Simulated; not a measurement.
**WF2 (septet): B2PLYP, RPA-PBE over vertical spin and charge gaps, def2-SVP**

Aim: run WF2 (septet) with these functionals over vertical spin and charge gaps, and hold them against the top wave-function level at the same points.

Method: def2-SVP, all electrons in the functionals, frozen cores in the correlation of double hybrids and RPA; program: unnamed code, Gaussian basis.

Plan: B2PLYP, RPA-PBE, at charge 0, septet; charge 0, quintet; charge 0, nonet; charge 1, sextet; charge 1, octet.

18 further runs of the same task are left out: 11 for a known fault of the program, 2 that didn't finish, 5 set aside as unsound or not needed.

## Step 1: What is computed

The geometry is a PBE0/def2-TZVP stationary point (not a proven minimum). No spin-orbit coupling is included. Elements past krypton take def2 core potentials.

3 atoms, charge 0, spin multiplicity 7.

Atoms are counted from 1 here; the program's logs count them from 0.

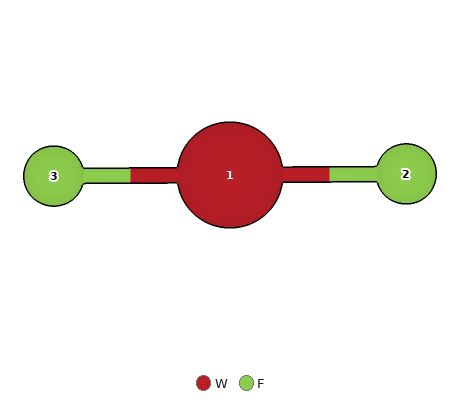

The structure; tungsten red, fluorine green; atoms are numbered from 1 in the order of the file.

No dispersion term is added.

The geometry shown and the zero of energy belong to the point charge 0, septet. The yardstick, UCCSD(T), and other wave-function levels (R restricted, U unrestricted, valence and pair active spaces) come from earlier runs.

## Step 2: B2PLYP, charge 0, septet

File in.yaml:

```yaml
crystal:
  periodic: [false, false, false]
  atoms:
    - {symbol: W, position_ang: [0.000000, 0.000000, 0.000000]}
    - {symbol: F, position_ang: [0.000000, 0.000000, -2.106600]}
    - {symbol: F, position_ang: [0.000000, 0.000000, 2.106600]}
basis:
  gaussian: {orbitals: def2-SVP}
magnetization: {spin_polarized: true, initial_magnetization: 6}
hamiltonian: {xc: {name: B2PLYP}}
correlation: {electrons: outside_noble_gas}
```

Launch:

```
> dft run in.yaml --threads 1 --pin off --events-out ev --progress --plain --max-ram 4096MiB --backend cpu
```

Output:

```text
Functional definition: B2PLYP
  name "B2PLYP"
  cite "Grimme, J. Chem. Phys. 124, 034108 (2006) doi:10.1063/1.2148954"
  cite "Becke, Phys. Rev. A 38, 3098 (1988) doi:10.1103/PhysRevA.38.3098"
  cite "Lee, Yang & Parr, Phys. Rev. B 37, 785 (1988) doi:10.1103/PhysRevB.37.785"
  parameter a = 0.53
  parameter c = 0.27
  exchange = (1 - a)*b88_x + a*exact_x
  correlation = (1 - c)*lyp_c + c*(mp2_os + mp2_ss)
569 factors; integrals over basis functions are off by at most 5.5e-4 eV
mean field evaluation 1: about -7234.3967 eV, gradient 1.1e1 eV
mean field evaluation 2: about -7234.4806 eV, gradient 1.1e1 eV
mean field evaluation 4: about -7235.3485 eV, gradient 2.6e0 eV
mean field evaluation 8: about -7235.3914 eV, gradient 4.1e-2 eV
mean field evaluation 16: about -7235.3914 eV, gradient 4.1e-5 eV
mean field evaluation 32: about -7235.5158 eV, gradient 5.4e-2 eV
mean field evaluation 64: about -7235.0280 eV, gradient 3.2e0 eV
mean field -7235.51784846 eV, -265.9003765206 hartree, gradient 2.2e-6 eV, S^2 12.006937; 8 other end points of the search recorded, 0 dependent functions left out
6 core orbitals not correlated: weight in the atoms' cores, before any rotation towards them, 0.981 or more for the frozen orbitals, at most 0.015 for the correlated occupied ones
reference -7235.51798732 eV, -265.9003816239 hartree; 13, 7 occupied and 41, 47 virtual orbitals, 569 factors
second order -13.33341767 eV of doubles, -0.00000000 eV of singles
Total energy: -7239.11801009 eV, -266.0326800206 hartree
```

It took 12 s on 1 thread of AMD EPYC 7R13, shared host.

From the report: ⟨S²⟩ of the determinant 12.007 (pure septet: 12.00).

## Step 3: B2PLYP, charge 0, quintet

Edit in.yaml of step 2 so:

```diff
@@ -8,3 +8,3 @@
   gaussian: {orbitals: def2-SVP}
-magnetization: {spin_polarized: true, initial_magnetization: 6}
+magnetization: {spin_polarized: true, initial_magnetization: 4}
 hamiltonian: {xc: {name: B2PLYP}}
```

The command is unchanged.

Output:

```text
Functional definition: B2PLYP
  name "B2PLYP"
  cite "Grimme, J. Chem. Phys. 124, 034108 (2006) doi:10.1063/1.2148954"
  cite "Becke, Phys. Rev. A 38, 3098 (1988) doi:10.1103/PhysRevA.38.3098"
  cite "Lee, Yang & Parr, Phys. Rev. B 37, 785 (1988) doi:10.1103/PhysRevB.37.785"
  parameter a = 0.53
  parameter c = 0.27
  exchange = (1 - a)*b88_x + a*exact_x
  correlation = (1 - c)*lyp_c + c*(mp2_os + mp2_ss)
569 factors; integrals over basis functions are off by at most 5.5e-4 eV
mean field evaluation 1: about -7235.8941 eV, gradient 3.2e1 eV
mean field evaluation 2: about -7235.9478 eV, gradient 3.2e1 eV
mean field evaluation 4: about -7240.1898 eV, gradient 2.4e0 eV
mean field evaluation 8: about -7240.3078 eV, gradient 1.0e-1 eV
mean field evaluation 16: about -7240.3081 eV, gradient 1.2e-4 eV
mean field evaluation 32: about -7240.3050 eV, gradient 3.1e-1 eV
mean field -7240.30807856 eV, -266.0764142298 hartree, gradient 2.6e-6 eV, S^2 6.008913; 6 other end points of the search recorded, 0 dependent functions left out
6 core orbitals not correlated: weight in the atoms' cores, before any rotation towards them, 0.995 or more for the frozen orbitals, at most 0.004 for the correlated occupied ones
reference -7240.30821505 eV, -266.0764192460 hartree; 12, 8 occupied and 42, 46 virtual orbitals, 569 factors
second order -15.69306044 eV of doubles, -0.00000000 eV of singles
Total energy: -7244.54534137 eV, -266.2321307663 hartree
```

Run time: 3.8 s. Hardware: 1 thread of AMD EPYC 7R13, shared host.

From the report: ⟨S²⟩ of the determinant 6.009 (pure quintet: 6.00).

From charge 0, septet: -523.7 kJ/mol.

## Step 4: B2PLYP, charge 0, nonet

Edit in.yaml of step 3 so:

```diff
@@ -8,3 +8,3 @@
   gaussian: {orbitals: def2-SVP}
-magnetization: {spin_polarized: true, initial_magnetization: 4}
+magnetization: {spin_polarized: true, initial_magnetization: 8}
 hamiltonian: {xc: {name: B2PLYP}}
```

The command is unchanged.

Output:

```text
Functional definition: B2PLYP
  name "B2PLYP"
  cite "Grimme, J. Chem. Phys. 124, 034108 (2006) doi:10.1063/1.2148954"
  cite "Becke, Phys. Rev. A 38, 3098 (1988) doi:10.1103/PhysRevA.38.3098"
  cite "Lee, Yang & Parr, Phys. Rev. B 37, 785 (1988) doi:10.1103/PhysRevB.37.785"
  parameter a = 0.53
  parameter c = 0.27
  exchange = (1 - a)*b88_x + a*exact_x
  correlation = (1 - c)*lyp_c + c*(mp2_os + mp2_ss)
569 factors; integrals over basis functions are off by at most 5.5e-4 eV
mean field evaluation 1: about -7219.7698 eV, gradient 2.5e1 eV
mean field evaluation 2: about -7219.9064 eV, gradient 2.4e1 eV
mean field evaluation 4: about -7223.4249 eV, gradient 1.9e0 eV
mean field evaluation 8: about -7223.4716 eV, gradient 2.8e-1 eV
mean field evaluation 16: about -7223.4720 eV, gradient 3.2e-4 eV
mean field evaluation 32: about -7228.3486 eV, gradient 5.1e-1 eV
mean field evaluation 64: about -7227.9354 eV, gradient 5.5e-2 eV
mean field evaluation 96: about -7228.3105 eV, gradient 4.5e-1 eV
mean field evaluation 128: about -7216.2163 eV, gradient 2.0e1 eV
mean field evaluation 160: about -7227.9322 eV, gradient 2.9e-3 eV
mean field -7228.35004646 eV, -265.6369646556 hartree, gradient 3.4e-6 eV, S^2 20.004948; 10 other end points of the search recorded, 0 dependent functions left out
6 core orbitals not correlated: weight in the atoms' cores, before any rotation towards them, 0.979 or more for the frozen orbitals, at most 0.019 for the correlated occupied ones
reference -7228.35019125 eV, -265.6369699767 hartree; 14, 6 occupied and 40, 48 virtual orbitals, 569 factors
second order -10.64585163 eV of doubles, -0.00000000 eV of singles
Total energy: -7231.22457119 eV, -265.7426014912 hartree
```

It took 22 s on 1 thread of AMD EPYC 7R13, shared host.

From the report: ⟨S²⟩ of the determinant 20.005 (pure nonet: 20.00).

From charge 0, septet: +761.6 kJ/mol.

## Step 5: B2PLYP, charge 1, sextet

Edit in.yaml of step 4 so:

```diff
@@ -8,3 +8,4 @@
   gaussian: {orbitals: def2-SVP}
-magnetization: {spin_polarized: true, initial_magnetization: 8}
+total_charge: 1
+magnetization: {spin_polarized: true, initial_magnetization: 5}
 hamiltonian: {xc: {name: B2PLYP}}
```

Same command.

Output:

```text
Functional definition: B2PLYP
  name "B2PLYP"
  cite "Grimme, J. Chem. Phys. 124, 034108 (2006) doi:10.1063/1.2148954"
  cite "Becke, Phys. Rev. A 38, 3098 (1988) doi:10.1103/PhysRevA.38.3098"
  cite "Lee, Yang & Parr, Phys. Rev. B 37, 785 (1988) doi:10.1103/PhysRevB.37.785"
  parameter a = 0.53
  parameter c = 0.27
  exchange = (1 - a)*b88_x + a*exact_x
  correlation = (1 - c)*lyp_c + c*(mp2_os + mp2_ss)
569 factors; integrals over basis functions are off by at most 5.5e-4 eV
mean field evaluation 1: about -7221.9273 eV, gradient 3.7e1 eV
mean field evaluation 2: about -7222.0159 eV, gradient 3.7e1 eV
mean field evaluation 4: about -7226.8288 eV, gradient 2.3e0 eV
mean field evaluation 8: about -7226.8992 eV, gradient 2.8e-1 eV
mean field evaluation 16: about -7226.9010 eV, gradient 1.8e-4 eV
mean field evaluation 32: about -7226.9216 eV, gradient 7.9e-1 eV
mean field evaluation 64: about -7227.5880 eV, gradient 5.2e-2 eV
mean field evaluation 96: about -7226.9010 eV, gradient 2.3e-5 eV
mean field evaluation 128: about -7222.9572 eV, gradient 7.1e-1 eV
mean field -7227.58898033 eV, -265.6089959914 hartree, gradient 1.8e-6 eV, S^2 8.765335; 10 other end points of the search recorded, 0 dependent functions left out
6 core orbitals not correlated: weight in the atoms' cores, before any rotation towards them, 0.990 or more for the frozen orbitals, at most 0.006 for the correlated occupied ones
reference -7227.58911848 eV, -265.6090010682 hartree; 12, 7 occupied and 42, 47 virtual orbitals, 569 factors
second order -13.62623345 eV of doubles, -0.00000000 eV of singles
Total energy: -7231.26820151 eV, -265.7442048759 hartree
```

It took 25 s on 1 thread of AMD EPYC 7R13, shared host.

From the report: ⟨S²⟩ of the determinant 8.765 (pure sextet: 8.75).

From charge 0, septet: +757.4 kJ/mol.

## Step 6: B2PLYP, charge 1, octet

Edit in.yaml of step 5 so:

```diff
@@ -9,3 +9,3 @@
 total_charge: 1
-magnetization: {spin_polarized: true, initial_magnetization: 5}
+magnetization: {spin_polarized: true, initial_magnetization: 7}
 hamiltonian: {xc: {name: B2PLYP}}
```

The command is unchanged.

Output:

```text
Functional definition: B2PLYP
  name "B2PLYP"
  cite "Grimme, J. Chem. Phys. 124, 034108 (2006) doi:10.1063/1.2148954"
  cite "Becke, Phys. Rev. A 38, 3098 (1988) doi:10.1103/PhysRevA.38.3098"
  cite "Lee, Yang & Parr, Phys. Rev. B 37, 785 (1988) doi:10.1103/PhysRevB.37.785"
  parameter a = 0.53
  parameter c = 0.27
  exchange = (1 - a)*b88_x + a*exact_x
  correlation = (1 - c)*lyp_c + c*(mp2_os + mp2_ss)
569 factors; integrals over basis functions are off by at most 5.5e-4 eV
mean field evaluation 1: about -7218.9008 eV, gradient 1.7e1 eV
mean field evaluation 2: about -7219.0035 eV, gradient 1.7e1 eV
mean field evaluation 4: about -7220.1275 eV, gradient 1.9e0 eV
mean field evaluation 8: about -7220.1391 eV, gradient 2.0e0 eV
mean field evaluation 16: about -7223.2236 eV, gradient 8.2e0 eV
mean field evaluation 32: about -7220.1546 eV, gradient 1.1e-5 eV
mean field evaluation 64: about -7224.6517 eV, gradient 2.0e-1 eV
mean field -7224.65174338 eV, -265.5010545245 hartree, gradient 1.1e-6 eV, S^2 15.755044; 8 other end points of the search recorded, 0 dependent functions left out
6 core orbitals not correlated: weight in the atoms' cores, before any rotation towards them, 0.980 or more for the frozen orbitals, at most 0.018 for the correlated occupied ones
reference -7224.65187771 eV, -265.5010594608 hartree; 13, 6 occupied and 41, 48 virtual orbitals, 569 factors
second order -10.48854535 eV of doubles, -0.00000000 eV of singles
Total energy: -7227.48378495 eV, -265.6051301324 hartree
```

It took 13 s on 1 thread of AMD EPYC 7R13, shared host.

From the report: ⟨S²⟩ of the determinant 15.755 (pure octet: 15.75).

From charge 0, septet: +1122.5 kJ/mol.

(Part 1 of 2 ends here.)
